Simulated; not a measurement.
# Charge state 0 of Y_Zn in ZnS (F-43m), part 2 of 2

Wanted: the geometry of Y_Zn at charge 0 in ZnS (F-43m), and the states that it brings. We take a cell of 54 host atoms with 1 Zn taken out and 1 Y put in.

Plane-wave PAW DFT, r2SCAN; relaxation and single points of a defect supercell.

So far: Set-up; Relaxing the atoms, r2SCAN.

## 2. Relaxing the atoms, r2SCAN (continued)

Level of this step: plane-wave PAW DFT, r2SCAN; relaxation of all atoms of a defect supercell; PAW set soft_1.

Relaxation path:

```
step  energy less that of the first step (eV)  largest force component (eV/Å)
   1                                   0.0000                          2.5302
   2                                  -1.6752                          0.4184
   3                                  -1.8949                          0.0603
   4                                  -1.8990                          0.0166
   5                                  -1.8999                          0.0134
   6                                  -1.9005                          0.0100
```

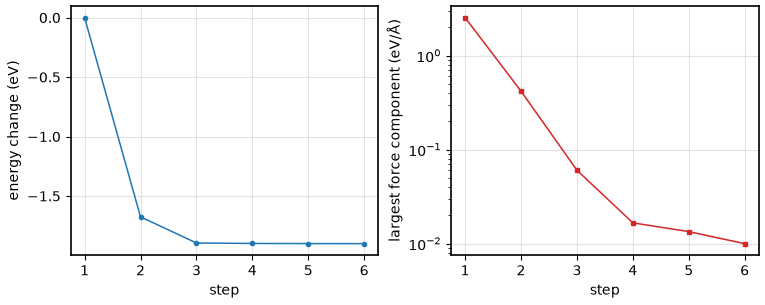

Energy and largest force along the relaxation.

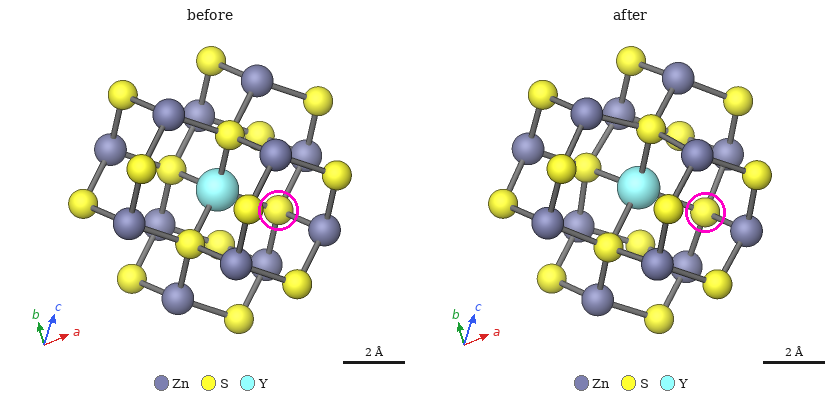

Before and after: the atoms that start within 5 Å of the centre. S40, which moves most, is ringed if it is among them.

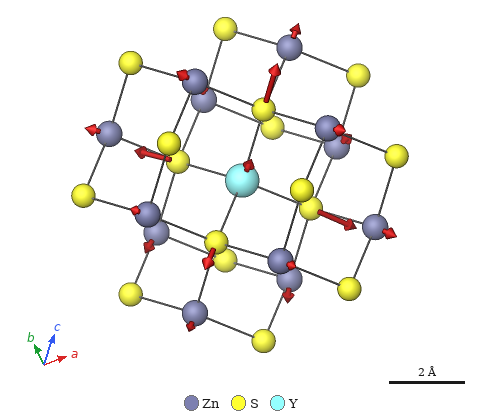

Displacements in the relaxation from the typed sites near the centre, exaggerated, the mean shift taken out; the longest in the cell stands for 0.25 Å.

The atoms that moved most (Å, from the sites as typed, ahead of the random displacement, the mean shift of all atoms taken out):

```
atom      dx      dy      dz  length
 S40  -0.153   0.143   0.143   0.254
 S24   0.143   0.142  -0.153   0.253
 S28   0.142  -0.152   0.143   0.252
 S22  -0.088  -0.087  -0.087   0.152
Zn25   0.050  -0.041  -0.064   0.091
 Zn5  -0.064   0.050  -0.040   0.091
 Zn9  -0.065  -0.040   0.049   0.091
Zn51  -0.041  -0.063   0.049   0.090
```

The largest force component ends at 0.0100 eV/Å, within the tolerance of 0.02 eV/Å. The energy fell by 1.90 eV, counted from the randomly displaced start.

Neighbours of Y47 at the end:

```
atom  distance (Å)
 S28         2.560
 S24         2.560
 S40         2.560
 S22         2.572
Zn11         3.826
Zn53         3.828
Zn43         3.828
Zn37         3.893
 Zn9         3.893
Zn51         3.893
Zn35         3.893
 Zn5         3.894
Zn25         3.895
Zn29         3.933
Zn45         3.933
Zn41         3.934
```

## 3. Levels and charges at this geometry

Defect states can disperse in a cell of this size, so the energy is taken again at a 2×2×2 shifted mesh, on the relaxed structure. This run also reports how far each state near the gap is spread, and the spin density at the nuclei.

The sampling is now a 2×2×2 shifted mesh.

Input file q0_M1.point/input.yaml:

```yaml
crystal:
  checkpoint: "../q0_M1.relax.run"
  host: checkpoint
basis:
  ecutwfc: 500
  xc_grid: 2
hamiltonian:
  xc: r2scan
  pseudopotentials: { kind: paw, paw: { folder: soft_1 } }
kpoints:
  mp_grid: { grid: [2, 2, 2], shift: [0.5, 0.5, 0.5] }
magnetization:
  spin_polarized: true
  initial_magnetization: 1
  spin_locking: { lock_magnetization: hard }
scf:
  occupations: { method: fermi_dirac, width: 0.01 }
  max_iter: 60
output:
  forces: true
  eigenvalues: true
  charged_corrections:
    epsilon: 6.09
    static_epsilon: 9.21
    defect_position: [0.666667, 0.333333, 0.666667]
  eigenstates: { localisation: true }
  populations: true
  efg: {}
checkpoint:
  read: "../q0_M1.relax.run"
  write: "../q0_M1.point.run"
  compress: false
  write_wavefunctions: false
  write_every: 100000
```

Started as:

```bash
> dft run input.yaml --threads 4 --pin off --max-ram 15073MiB --backend cpu --events-out ev --progress --plain --runs-dir out
```

Numbers of over 12 decimals in the logs are rounded to 6 here.

What it wrote:

```text
[...]
crystal.checkpoint: the structure is that of <dir>, a `relax` run, at its step 6: its result, under r2scan at a charge of 0 e; 54 atoms read, 0 with a starting moment; crystal.structure_sha256 for this input is
Y: output.efg is read without spin–orbit coupling, which moves field gradients at and beside such atoms by some per cent and up to a factor of two; PAW files take it under magnetization.noncollinear and magnetization.spin_orbit
[...]
Crystal: 54 atoms, lattice volume = 1057.178 Å³
Basis set: ecut = 500 eV, 26813 PW (Γ), exchange–correlation on 180×180×180 points (8 copies of the dense FFT grid, shifted against one another)
Bands: 297, of which v1, the nominal top of the filled ones, is band 243 counted from 1 (242 counted from 0)
Symmetry: 1 space group operations
[...]
k-points: 4 of 8 (time reversal used)
[...]
Stability of the state it starts from, as read at its close in the collinear treatment: not read, because the mixer in use, unlike msr1, does not test its closes by its own steps (another_mixer); its run was given moments
Starting moments: Σ|m| = 1 μB on 54 of 54 sites; this step starts from the density that it was given
[...]
SCF iter   1: F=—  HF=-114837.198417 eV  |F-HF|=—  |Δ(HF+E_count)|=         —  Δρ=3.50e-3 (↑3.50e-3 ↓1.01e-3)  dr2=7.70e-1  dr2_τ=6.77e-3  dr2_m=2.69e-2  M=1.000 μB ∫|m|=1.079 μB  β_m=1.20  ethr=1.58e-4  ⟨swp⟩=10.4  Hψ=17372  notcnv=0  defer=32
[...]
spin=Collinear: Kerker preconditioning applied to the charge; magnetization (m = ρ↑ − ρ↓) channel mixes plain (no charge-response kernel on spin).
SCF iter   2: F=—  HF=-114837.223053 eV  |F-HF|=—  |Δ(HF+E_count)|=   2.46e-2  Δρ=1.97e-3 (↑1.97e-3 ↓1.69e-3)  dr2=7.06e-1  dr2_τ=3.81e-4  dr2_m=1.23e-3  M=1.000 μB ∫|m|=1.048 μB  β_m=1.20  ethr=1.58e-4  ⟨swp⟩=3.1  Hψ=4774  notcnv=0  defer=351  κ⁻¹=1.0e0(r=1)
[...]
SCF iter  18: F=-114837.108531 eV  HF=-114837.108531 eV  |F-HF|=2.94e-9  |Δ(HF+E_count)|=   8.85e-9  Δρ=5.45e-7 (↑5.45e-7 ↓5.23e-7)  dr2=7.63e-9  dr2_τ=7.76e-11  dr2_m=2.56e-10  M=1.000 μB ∫|m|=1.020 μB  ethr=8.12e-12  ⟨swp⟩=3.0  Hψ=6288  notcnv=0
SCF 1 converged in 18 iterations: F = -114837.108531 eV  dr2 = 7.63e-9
[...]
this state was not tested for a lower state beside it, because the mixer in use, unlike msr1, does not test its closes by its own steps (another_mixer; see scf.mixing.algorithm and scf.lower_state_search)
SCF converged after 18 iterations
Magnetization: 1.0000 μB (243.0000 up, 242.0000 down)
Absolute magnetization: 1.0257 μB (∫|ρ↑−ρ↓|, with the PAW one-centre terms)
[...]
Per-site moments (μB) at R_I (Å): [(0.00332399, 0.960802), (0.00433881, 0.949282), (0.00320127, 0.957541), [... 51 left out ...]
Free energy (F): -114837.108531 eV
[...]
Internal energy: -114837.108255 eV  (E = F + TS)
E sigma→0 (E₀):  -114837.108393 eV
Entropy (-TS):   -0.000276 eV (-0.005 meV/atom)
Fermi energy:    9.126189 (↑ 9.368801, ↓ 7.307347) eV
[...]
--- Forces (eV/Å), atoms counted from 1 ---
  atom   1  Zn     0.02279890     0.00208311     0.02869942
  atom   2  S     -0.04076801     0.01935332    -0.04208816
  [... 19 atoms left out ...]
  atom  22  S     -0.18585404    -0.18577816    -0.19057565
  [... 1 atom left out ...]
  atom  24  S      0.16670235     0.16481964    -0.14223831
  atom  25  Zn    -0.06220316     0.06705948     0.13501062
  [... 2 atoms left out ...]
  atom  28  S      0.16480148    -0.14460868     0.16491861
  atom  29  Zn    -0.04941619     0.12413957     0.11914223
  [... 7 atoms left out ...]
  atom  37  Zn     0.06207782    -0.06241766     0.13319369
  [... 2 atoms left out ...]
  atom  40  S     -0.14234648     0.16365529     0.16379676
  atom  41  Zn     0.12549599    -0.04914832     0.12250080
  [... 3 atoms left out ...]
  atom  45  Zn     0.11858116     0.12176826    -0.04723752
  [... 1 atom left out ...]
  atom  47  Y     -0.03695347    -0.03506301    -0.03639350
  [... 7 atoms left out ...]
  max |Σ_I F_I| component: 4.95e-4 eV/Å
--- PAW observables at the nuclei: V_zz in 10²¹ V/m², potentials from the cell's mean, atoms counted from 1 ---
  [... 42 lines on atoms farther from the defect left out ...]
  atom  22  S  V_zz =    -6.179593   η = 0.0009   by run symmetry: allowed
            electrostatic potential = -1633.208163 V   contact ρ = 19865.709934 e/Å³   contact ρ_s (e/Å³): all electrons +0.241107, valence +0.241791
  [... 2 lines on atoms farther from the defect left out ...]
  atom  24  S  V_zz =    -6.956445   η = 0.0453   by run symmetry: allowed
[...]
atom  25  Zn V_zz =    +1.994752   η = 0.6668   by run symmetry: allowed
[...]
atom  28  S  V_zz =    -6.959734   η = 0.0461   by run symmetry: allowed
[...]
atom  29  Zn V_zz =    +1.685954   η = 0.7116   by run symmetry: allowed
[...]
atom  37  Zn V_zz =    +1.968244   η = 0.6843   by run symmetry: allowed
[...]
atom  40  S  V_zz =    -6.964690   η = 0.0475   by run symmetry: allowed
[...]
atom  41  Zn V_zz =    +1.714252   η = 0.7149   by run symmetry: allowed
[...]
atom  45  Zn V_zz =    +1.672838   η = 0.7251   by run symmetry: allowed
[...]
atom  47  Y  V_zz =    +2.230562   η = 0.0121   by run symmetry: allowed
[...]
--- Band table (eV; the first three rows and the last of 8) ---
[...]
[... further k-points left out ...]
--- Löwdin populations: 54 sites ---
  site symbol       q [e]    m [muB]
     0     Zn     10.6789     0.0075
     1      S      7.1243     0.0028
  [... 19 atoms left out ...]
    21      S      6.9404     0.0081
  [... 1 atom left out ...]
    23      S      6.9422     0.0080
    24     Zn     10.6708     0.0060
  [... 2 atoms left out ...]
    27      S      6.9421     0.0080
    28     Zn     10.6725     0.0072
  [... 7 atoms left out ...]
    36     Zn     10.6708     0.0060
  [... 2 atoms left out ...]
    39      S      6.9423     0.0080
    40     Zn     10.6726     0.0072
  [... 3 atoms left out ...]
    44     Zn     10.6725     0.0072
  [... 1 atom left out ...]
    46      Y     10.3622     0.2600
  [... 7 atoms left out ...]
  spilling = 0.011098 (of n_electrons = 485.000000)
```

The job ended after 9.9 min (4 threads of Intel Xeon Platinum 8259CL at 2.50GHz (Skylake/Cascade Lake), shared host; peak memory 8.2 GiB; 37 min of CPU time).

The column dr2 measures how far the density is from self-consistency, as an energy; F and HF (Harris–Foulkes) agree once it is small.

Under r2SCAN at a 2×2×2 shifted mesh the largest force component on this structure is 0.19 eV/Å, so it isn't at rest in these settings.

From eigenstates.tsv, first k-point; energies on the run's zero. The participation number counts the atoms that a state is spread over, of 54; bands count from 0.

```
spin  band  energy (eV)  occupation  participation  largest share on  share
down   236        5.098        1.00           34.3               S16   0.05
down   237        5.202        1.00           44.4               S14   0.04
down   238        5.277        1.00           41.0               S20   0.04
down   239        5.277        1.00           41.0                S4   0.04
down   240        5.665        1.00           39.9               S18   0.04
down   241        5.665        1.00           39.8               S50   0.04
down   242        8.943        0.00           52.2               Zn7   0.02
down   243        9.493        0.00            4.6               Y47   0.45
down   244        9.493        0.00            4.6               Y47   0.45
down   245        9.561        0.00           27.2               Y47   0.13
down   246        9.765        0.00           45.2               Y47   0.06
  up   237        5.188        1.00           44.3               S14   0.04
  up   238        5.268        1.00           41.0               S20   0.04
  up   239        5.268        1.00           41.0                S4   0.04
  up   240        5.656        1.00           39.7               S18   0.04
  up   241        5.657        1.00           39.7               S50   0.04
  up   242        8.900        1.00           52.4               Zn7   0.02
  up   243        9.425        0.00            4.4               Y47   0.46
  up   244        9.426        0.00            4.4               Y47   0.46
  up   245        9.476        0.00           18.5               Y47   0.19
  up   246        9.663        0.00           11.8               Y47   0.26
  up   247        9.664        0.00           11.9               Y47   0.26
```

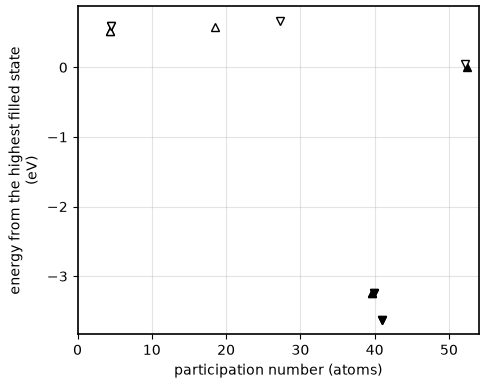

States next to the filling edge at the first k-point: energy against spread. Filled marks are occupied, open marks empty; triangles up and down are the spins.

Valence electrons by atom (Löwdin), nearest atoms first, with the excess over far atoms of the same element, which can also hold differences between inequivalent host sites (the log counts sites from 0):

```
atom  distance from the centre (Å)  electrons  excess
 Y47                          0.09     10.362       -
 S22                          2.48      6.940  -0.187
 S24                          2.58      6.942  -0.186
 S28                          2.59      6.942  -0.186
 S40                          2.59      6.942  -0.185
Zn29                          3.86     10.672  -0.007
Zn41                          3.86     10.673  -0.007
Zn45                          3.87     10.673  -0.007
```

The largest moments in the atoms' spheres: Y47 0.08, S22 0.01, S46 0.01, S42 0.01, S30 0.01, Zn13 0.01 μB.

Contact couplings A = (2/3) μ0 ge μB gN μN ρs / (2S h), for each element's most abundant magnetic isotope:

```
atom  isotope  distance from the centre (Å)  contact spin density (e/Å³)  A (MHz)
Zn13     67Zn                          6.60                        0.725     30.1
 S44      33S                          4.48                        0.513     26.1
 S12      33S                          4.47                        0.512     26.0
 S54      33S                          4.47                        0.511     26.0
 S46      33S                          4.47                        0.509     25.9
 S42      33S                          4.46                        0.508     25.9
 S30      33S                          4.46                        0.508     25.8
Zn17     67Zn                          6.59                        0.573     23.8
 Zn7     67Zn                          6.59                        0.573     23.8
Zn49     67Zn                          6.59                        0.572     23.7
```

From the caveats of place-levels on the r2SCAN run of this state at a 2×2×2 shifted mesh, each cut to its opening words:

- charge 0 (1 μB): a band-filling correction moves a carrier to the host's band edge, which changes its energy by -0.514 eV
- charge 0 (1 μB): its moments are held at its close (magnetization.spin_locking), by a field of 0.183 eV a Bohr magneton, and its energy and levels are of the state that this [...]
- charge 0 (1 μB): flagged: stability check not made

## 4. Results

```json
{"charge": "0", "total moment": "1.00 μB, locked in the input", "energy gained in the first finished relaxation of this state as set up": "1.90 eV, from the randomly displaced start", "largest displacement from the ideal sites": "0.25 Å", "neighbours of Y47": "S 2.56, S 2.56, S 2.56, S 2.57, Zn 3.83, Zn 3.83, Zn 3.83 Å", "move of Y47 off its site": "0.09 Å", "states at the filling edge": "highest filled above lowest empty"}
```

**Reading.** At charge 0 the cell relaxes by 1.90 eV from its start (a figure that depends in part on that start) in its first finished relaxation; after the last one (r2SCAN) atoms stand up to 0.25 Å from the ideal sites. place-levels (r2SCAN) holds charge 0 at 1 μB, and puts (+1/0) at 2.70 eV (with band filling) and (0/−1) at 2.70 eV (with band filling) above the valence top, with a gap of 2.70 eV. The energy fell by 1.900 eV from the randomly displaced start; against the sites as typed, S40 ends farthest off, by 0.25 Å, once the mean shift is taken out. Under r2SCAN at a 2×2×2 shifted mesh, the highest filled level lies above the lowest empty one, over k-points or spin channels, under a smearing of 0.01 eV. Under r2SCAN at a 2×2×2 shifted mesh, the place-levels run that reads this state adds a band-filling term of -0.51 eV, which it does where it finds carriers beyond a band edge of the host. Under r2SCAN the spin or a carrier reads as spread out; as far as it is, those hyperfine couplings shrink as the cell grows and aren't those of a centre alone. Keep in mind: r2SCAN makes the gap too small and tends to spread out bound carriers; force components of up to 0.19 eV/Å remain in a run at the final settings.

[Logs are printed without paths, hosts, clocks, repeated set-up lines and the standing remarks that a program may print on its own settings, such as how far it seeks lower states.]

[Hosts, paths, dates, database ids (printed as entryN), source tags and the programs' standing remarks are cut or masked in the printed files.]

[A defect's name tells the site on which it was built; relaxed atoms can leave that site.]

[For some hosts the program warned that the k-mesh of the response run may be too coarse for force constants and the static dielectric constant; such warnings are not shown here.]
